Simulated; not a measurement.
# Charge state −1 of Co_Al in Al2O3 (R-3c), part 2 of 2

Wanted: the geometry of Co_Al at charge −1 in Al2O3 (R-3c), and the states that it brings. We take a cell of 80 host atoms with 1 Al taken out and 1 Co put in.

Plane-wave PAW DFT, PBEsol; relaxation and single points of a defect supercell at fixed charge in a uniform background.

So far: The starting structure; Relaxing the atoms, PBEsol.

In doubt: warnings of the run leave room for a lower electronic state (step 2), so energies may not be the lowest and differences between runs may mislead.

## 2. Relaxing the atoms, PBEsol (continued)

Level of this step: plane-wave PAW DFT, PBEsol; relaxation of all atoms of a defect supercell at fixed charge in a uniform background; PAW set soft_1.

Relaxation path:

| step | energy less that of the first step (eV) | largest force component (eV/Å) |
| --- | --- | --- |
| 1 | 0.0000 | 3.3336 |
| 2 | -1.8240 | 1.6491 |
| 3 | -1.8995 | 3.0025 |
| 4 | -2.8391 | 0.3781 |
| 5 | -2.8345 | 0.1805 |
| 6 | -2.8664 | 0.1446 |
| 7 | -2.6328 | 1.1004 |
| 8 | -2.8713 | 0.0190 |

Relaxation steps 5, 7 were tried and not accepted.

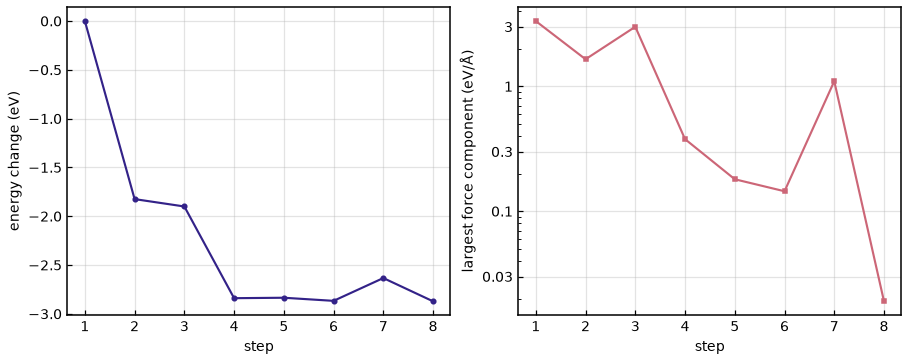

Energy and largest force along the relaxation.

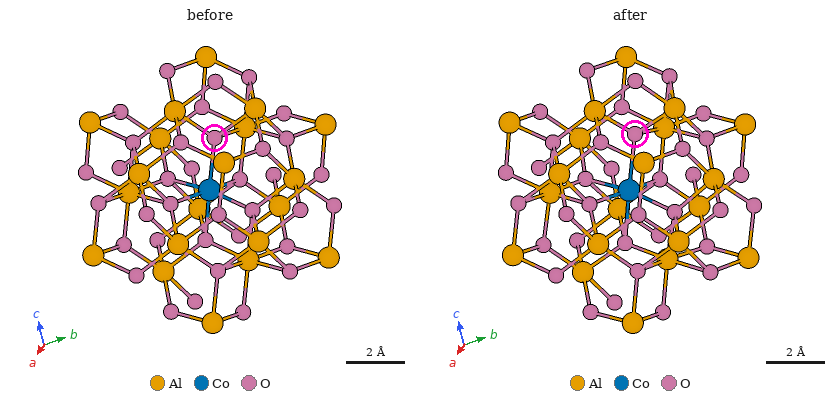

Before and after: the atoms that start within 5 Å of the centre. O20, which moves most, is ringed if it is among them.

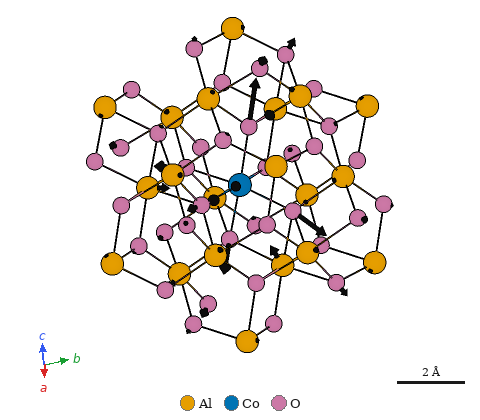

Displacements in the relaxation from the typed sites near the centre, exaggerated, the mean shift taken out; the longest in the cell stands for 0.14 Å.

The atoms that moved most (Å, from the sites as typed, ahead of the random displacement, the mean shift of all atoms taken out):

| atom | dx | dy | dz | length |
| --- | --- | --- | --- | --- |
| O20 | -0.077 | -0.105 | 0.044 | 0.137 |
| O47 | 0.034 | 0.076 | -0.097 | 0.128 |
| O26 | -0.035 | 0.103 | 0.032 | 0.113 |
| O18 | 0.048 | -0.046 | -0.082 | 0.105 |
| Al1 | 0.025 | 0.004 | 0.051 | 0.057 |
| Al33 | 0.039 | 0.007 | 0.034 | 0.052 |
| Al63 | 0.004 | -0.047 | 0.009 | 0.048 |
| Co2 | -0.002 | -0.002 | -0.043 | 0.043 |

The largest force component ends at 0.0190 eV/Å, within the tolerance of 0.02 eV/Å. The energy fell by 2.87 eV, counted from the randomly displaced start.

Neighbours of Co2 at the end:

| atom | distance (Å) |
| --- | --- |
| O49 | 1.922 |
| O25 | 1.950 |
| O26 | 1.992 |
| O20 | 2.014 |
| O18 | 2.047 |
| O47 | 2.074 |
| Al1 | 2.562 |
| Al63 | 2.745 |
| Al33 | 2.747 |
| Al53 | 2.750 |

## 3. Single point

The relaxed structure is kept and the sampling changed to a 2×2×2 shifted mesh. This run also reports how far each state near the gap is spread, and the spin density at the nuclei.

The sampling is now a 2×2×2 shifted mesh.

Input file qm1_M1.point/input.yaml:

```yaml
crystal:
  checkpoint: "../qm1_M1.relax.run"
  host: checkpoint
total_charge: -1
basis:
  ecutwfc: 420
  xc_grid: 2
hamiltonian:
  xc: pbesol
  pseudopotentials: { kind: paw, paw: { folder: soft_1 }, xc_functional: pbe }
kpoints:
  mp_grid: { grid: [2, 2, 2], shift: [0.5, 0.5, 0.5] }
magnetization:
  spin_polarized: true
  initial_magnetization: 1
  spin_locking: { lock_magnetization: hard }
scf:
  occupations: { method: fermi_dirac, width: 0.01 }
  max_iter: 100
output:
  forces: true
  eigenvalues: true
  charged_corrections:
    epsilon: [3.29, 3.29, 3.26]
    static_epsilon: [9.66, 9.66, 11.75]
    defect_position: [0.426023, 0.426023, 0.426023]
  eigenstates: { localisation: true }
  populations: true
  efg: {}
checkpoint:
  read: "../qm1_M1.relax.run"
  write: "../qm1_M1.point.run"
  compress: false
  write_wavefunctions: false
  write_every: 100000
```

Run with:

```bash
> dft run input.yaml --threads 4 --pin off --max-ram 15073MiB --backend cpu --events-out ev --progress --plain --runs-dir out
```

Numbers of over 12 decimals in the logs are rounded to 6 here.

What it wrote:

```text
[...]
crystal.checkpoint: the structure is that of <dir>, a `relax` run, at its step 8: its result, under pbesol at a charge of -1 e; 80 atoms read, 1 with a starting moment; crystal.structure_sha256 for this input is
[...]
Crystal: 80 atoms, lattice volume = 684.717 Å³
Basis set: ecut = 420 eV, 13355 PW (Γ), exchange–correlation on 144×144×144 points (8 copies of the dense FFT grid, shifted against one another)
Bands: 280, of which v1, the nominal top of the filled ones, is band 200 counted from 1 (199 counted from 0)
Symmetry: 1 space group operations
[...]
k-points: 4 of 8 (time reversal used)
[...]
Starting moments: Σ|m| = 1 μB on 1 of 80 sites; this step starts from the density that it was given
[...]
iter 1 solved again at ethr=1.75e-7 eV; its pass at ethr=3.10e-3 eV (dr2=6.99e-4 eV) is discarded
[...]
SCF iter  31: F=-48383.201147 eV  HF=-48383.201152 eV  |F-HF|=5.52e-6  |Δ(HF+E_count)|=   1.53e-4  Δρ=7.38e-5 (↑7.38e-5 ↓5.54e-5)  dr2=2.29e-5  dr2_m=1.40e-5  M=1.000 μB ∫|m|=1.188 μB  ethr=1.00e-12  ⟨swp⟩=7.0  Hψ=13199  notcnv=0
[...]
iteration 31: the SCF's residuals had fallen too slowly under its mixing. It goes on by minimising its free energy, and can end on another state than longer mixing would; [...]
SCF iter  32: F=—  HF=-48383.201248 eV  |F-HF|=—  |Δ(HF+E_count)|=   9.59e-5  Δρ=2.57e-5 (↑2.54e-5 ↓2.57e-5)  dr2=1.18e-5  dr2_m=4.90e-7  M=1.000 μB ∫|m|=1.189 μB  ethr=1.00e-12  ⟨swp⟩=4.9  Hψ=15974  notcnv=0
[...]
SCF iter  36: F=-48383.201248 eV  HF=-48383.201248 eV  |F-HF|=4.89e-9  |Δ(HF+E_count)|=    0.00e0  Δρ=1.73e-6 (↑1.73e-6 ↓6.90e-7)  dr2=7.75e-9  dr2_m=5.28e-9  M=1.000 μB ∫|m|=1.190 μB  ethr=1.00e-12  ⟨swp⟩=1.0  Hψ=6116  notcnv=0
SCF 1 converged in 36 iterations: F = -48383.201248 eV  dr2 = 7.75e-9
[...]
at 13 of the mixer's solves, the last at iteration 23, it left a direction of its history that read negative out of its fit and stepped the other way along it
SCF converged after 36 iterations
Stability checked in part: among states of this total moment a probe did not find this state unstable; a lower state of another moment was not looked for (fixed_total_moment; see scf.lower_state_search)
Magnetization: 1.0000 μB (200.0000 up, 199.0000 down)
Absolute magnetization: 1.2494 μB (∫|ρ↑−ρ↓|, with the PAW one-centre terms)
[...]
Per-site moments (μB) at R_I (Å): [(-0.000275128, 0.774457), (0.827805, 0.792762), (2.997432336678551e-5, 0.766018), [... 77 left out ...]
Free energy (F): -48383.201248 eV
[...]
Internal energy: -48383.201248 eV  (E = F + TS)
E sigma→0 (E₀):  -48383.201248 eV
Entropy (-TS):   -0.000000 eV (-0.000 meV/atom)
Fermi energy:    11.400054 (↑ 11.400054, ↓ 11.526842) eV
[...]
--- Forces (eV/Å), atoms counted from 1 ---
  atom   1  Al    -0.02910547    -0.00197153    -0.00363137
  atom   2  Co    -0.02468203    -0.01437556     0.05746958
  [... 15 atoms left out ...]
  atom  18  O      0.00143368     0.00976712     0.00651616
  [... 1 atom left out ...]
  atom  20  O      0.00718727     0.02238261    -0.00906088
  [... 4 atoms left out ...]
  atom  25  O     -0.06599342     0.00467366    -0.08448118
  atom  26  O      0.00791792    -0.00509675     0.00436335
  [... 20 atoms left out ...]
  atom  47  O     -0.01186344    -0.00341725     0.00841696
  [... 1 atom left out ...]
  atom  49  O      0.10271476    -0.01648466     0.06408956
  [... 3 atoms left out ...]
  atom  53  Al     0.00466475     0.01126511     0.02628449
  [... 9 atoms left out ...]
  atom  63  Al    -0.00922870     0.01802801     0.00434252
  [... 17 atoms left out ...]
  max |Σ_I F_I| component: 2.36e-5 eV/Å
--- PAW observables at the nuclei: V_zz in 10²¹ V/m², potentials from the cell's mean, atoms counted from 1 ---
  atom   1  Al V_zz =    +0.429358   η = 0.4468   by run symmetry: allowed
            electrostatic potential = -1231.581838 V   contact ρ = 10081.605574 e/Å³   contact ρ_s (e/Å³): all electrons -0.009757, valence -0.009817
  atom   2  Co V_zz =   +14.729558   η = 0.3279   by run symmetry: allowed
[...]
atom  18  O  V_zz =    -3.623728   η = 0.4520   by run symmetry: allowed
[...]
atom  20  O  V_zz =    -3.698194   η = 0.4321   by run symmetry: allowed
[...]
atom  25  O  V_zz =    -4.375739   η = 0.7172   by run symmetry: allowed
[...]
atom  26  O  V_zz =    -3.871700   η = 0.5700   by run symmetry: allowed
[...]
atom  47  O  V_zz =    -3.859599   η = 0.4967   by run symmetry: allowed
[...]
atom  49  O  V_zz =    -4.619383   η = 0.8887   by run symmetry: allowed
[...]
atom  53  Al V_zz =    +0.510682   η = 0.8163   by run symmetry: allowed
[...]
atom  63  Al V_zz =    +0.484906   η = 0.8508   by run symmetry: allowed
[...]
F Makov-Payne    = n/a  (the rows are of the electrons' constant alone; dft place-levels tells what screens the charge)
[...]
--- Band table (eV; the first three rows and the last of 8) ---
[...]
[... further k-points left out ...]
--- Löwdin populations: 80 sites ---
  site symbol       q [e]    m [muB]
     0     Al      1.7859    -0.0013
     1     Co     15.9562     0.8615
  [... 15 atoms left out ...]
    17      O      6.7949     0.0378
  [... 1 atom left out ...]
    19      O      6.8115     0.0441
  [... 4 atoms left out ...]
    24      O      6.7625    -0.0151
    25      O      6.8021     0.0291
  [... 20 atoms left out ...]
    46      O      6.8032     0.0509
  [... 1 atom left out ...]
    48      O      6.7696    -0.0127
  [... 3 atoms left out ...]
    52     Al      1.7711    -0.0005
  [... 9 atoms left out ...]
    62     Al      1.7729    -0.0011
  [... 17 atoms left out ...]
  spilling = 0.007846 (of n_electrons = 399.000000)
```

Elapsed: 28 min, on 4 threads of Arm Neoverse V1, shared host; peak memory 6.1 GiB.

The column dr2 measures how far the density is from self-consistency, as an energy; F and HF (Harris–Foulkes) agree once it is small.

Under PBEsol at a 2×2×2 shifted mesh the largest force component on this structure is 0.10 eV/Å, so it isn't at rest in these settings.

From eigenstates.tsv, first k-point; energies on the run's zero. The participation number counts the atoms that a state is spread over, of 80; bands count from 0.

| spin | band | energy (eV) | occupation | participation | largest share on | share |
| --- | --- | --- | --- | --- | --- | --- |
| down | 193 | 7.477 | 1.00 | 21.1 | O47 | 0.15 |
| down | 194 | 7.593 | 1.00 | 36.0 | O26 | 0.06 |
| down | 195 | 7.666 | 1.00 | 20.8 | O20 | 0.14 |
| down | 196 | 10.615 | 1.00 | 1.4 | Co2 | 0.85 |
| down | 197 | 10.674 | 1.00 | 1.4 | Co2 | 0.86 |
| down | 198 | 10.879 | 1.00 | 1.4 | Co2 | 0.86 |
| down | 199 | 12.179 | 0.00 | 1.8 | Co2 | 0.74 |
| down | 200 | 13.107 | 0.00 | 1.6 | Co2 | 0.79 |
| down | 201 | 13.981 | 0.00 | 79.1 | O69 | 0.01 |
| down | 202 | 15.459 | 0.00 | 78.5 | O27 | 0.02 |
| down | 203 | 16.480 | 0.00 | 65.5 | Al12 | 0.02 |
| up | 194 | 7.581 | 1.00 | 39.5 | O26 | 0.06 |
| up | 195 | 7.633 | 1.00 | 26.1 | O20 | 0.11 |
| up | 196 | 10.065 | 1.00 | 1.4 | Co2 | 0.85 |
| up | 197 | 10.189 | 1.00 | 1.4 | Co2 | 0.85 |
| up | 198 | 10.442 | 1.00 | 1.4 | Co2 | 0.85 |
| up | 199 | 11.250 | 1.00 | 1.9 | Co2 | 0.71 |
| up | 200 | 11.560 | 0.00 | 1.9 | Co2 | 0.71 |
| up | 201 | 13.978 | 0.00 | 79.1 | O69 | 0.01 |
| up | 202 | 15.457 | 0.00 | 78.5 | O27 | 0.02 |
| up | 203 | 16.479 | 0.00 | 65.4 | Al12 | 0.02 |
| up | 204 | 16.627 | 0.00 | 58.8 | O16 | 0.03 |

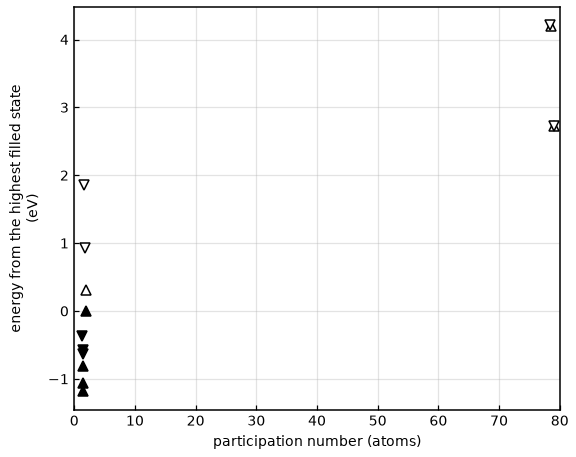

States next to the filling edge at the first k-point: energy against spread. Filled marks are occupied, open marks empty; triangles up and down are the spins.

Under PBEsol at the first k-point of a 2×2×2 shifted mesh, the highest filled state is spin up, spread over 2 of 80 atoms, and the lowest empty one, 0.31 eV above it, is spin up, spread over 2 of 80 atoms.

Valence electrons by atom (Löwdin), nearest atoms first, with the excess over far atoms of the same element, which can also hold differences between inequivalent host sites (the log counts sites from 0):

| atom | distance from the centre (Å) | electrons | excess |
| --- | --- | --- | --- |
| Co2 | 0.05 | 15.956 | - |
| O49 | 1.90 | 6.770 | -0.008 |
| O26 | 1.97 | 6.802 | 0.024 |
| O25 | 1.99 | 6.762 | -0.015 |
| O20 | 2.00 | 6.812 | 0.034 |
| O18 | 2.08 | 6.795 | 0.017 |
| O47 | 2.10 | 6.803 | 0.025 |
| Al1 | 2.61 | 1.786 | 0.032 |

The largest moments in the atoms' spheres: Co2 0.83, O47 0.04, O20 0.03, O18 0.03, O26 0.02, O25 -0.01 μB.

Isotropic hyperfine couplings from the contact spin densities (Fermi contact term with core polarisation, no dipolar part), the largest:

| atom | isotope | distance from the centre (Å) | contact spin density (e/Å³) | A (MHz) |
| --- | --- | --- | --- | --- |
| Co2 | 59Co | 0.05 | -1.08 | -168.8 |
| O47 | 17O | 2.10 | 0.479 | -43.1 |
| O20 | 17O | 2.00 | 0.416 | -37.3 |
| O18 | 17O | 2.08 | 0.411 | -36.9 |
| O26 | 17O | 1.97 | 0.278 | -25.0 |
| Al14 | 27Al | 3.53 | 0.0364 | 6.3 |
| Al44 | 27Al | 3.53 | 0.0261 | 4.5 |
| Al21 | 27Al | 3.22 | -0.0206 | -3.5 |
| Al63 | 27Al | 2.75 | -0.0174 | -3.0 |
| O79 | 17O | 4.20 | 0.0308 | -2.8 |

## 4. What came out

```
charge                                                                 : −1
total moment                                                           : 1.00 μB, locked in the input
energy over the lowest state of this charge, uncorrected               : 0.19 eV
energy gained in the first finished relaxation of this state as set up : 2.87 eV, from the randomly displaced start
largest displacement from the ideal sites                              : 0.14 Å
neighbours of Co2                                                      : O 1.92, O 1.95, O 1.99, O 2.01, O 2.05, O 2.07 Å
correction by place-levels, image charge and alignment (PBEsol)        : 0.13 eV
move of Co2 off its site                                               : 0.04 Å
highest filled state at the first k-point                              : spin up, spread over 2 of 80 atoms
lowest empty state at the first k-point                                : 0.31 eV above it, spin up, spread over 2 of 80 atoms
largest moment in an atom's sphere                                     : 0.83 μB on Co2
largest contact hyperfine coupling                                     : -169 MHz (59Co, Co2)
```

**Reading.** At charge −1 the cell relaxes by 2.87 eV from its start (a figure that depends in part on that start) in its first finished relaxation; after the last one (PBEsol) atoms stand up to 0.14 Å from the ideal sites; at the first k-point the highest filled state is spread over 2 of 80 atoms and the lowest empty one lies 0.31 eV above it. place-levels (PBEsol) holds charge −1 at 3 μB (lowest) and 1 μB (0.21 eV over the lowest), and puts (0/−1) at 3.46 eV and (−1/−2) at 5.16 eV above the valence top, with a gap of 6.04 eV. Another run of this charge, with another spin or start, lies 0.19 eV lower under PBEsol at a 2×2×2 shifted mesh, a margin that sampling or further relaxation can turn. The energy fell by 2.871 eV from the randomly displaced start; against the sites as typed, O20 ends farthest off, by 0.14 Å, once the mean shift is taken out. Limits: PBEsol makes the gap too small and tends to spread out bound carriers; force components of up to 0.10 eV/Å remain in a run at the final settings.

[Logs are printed without paths, hosts, clocks, repeated set-up lines and the standing remarks that a program may print on its own settings, such as how far it seeks lower states.]

[Hosts, paths, dates, database ids (printed as entryN), source tags and the programs' standing remarks are cut or masked in the printed files.]

[A defect's name tells the site on which it was built; relaxed atoms can leave that site.]

[For some hosts the program warned that the k-mesh of the response run may be too coarse for force constants and the static dielectric constant; such warnings are not shown here.]
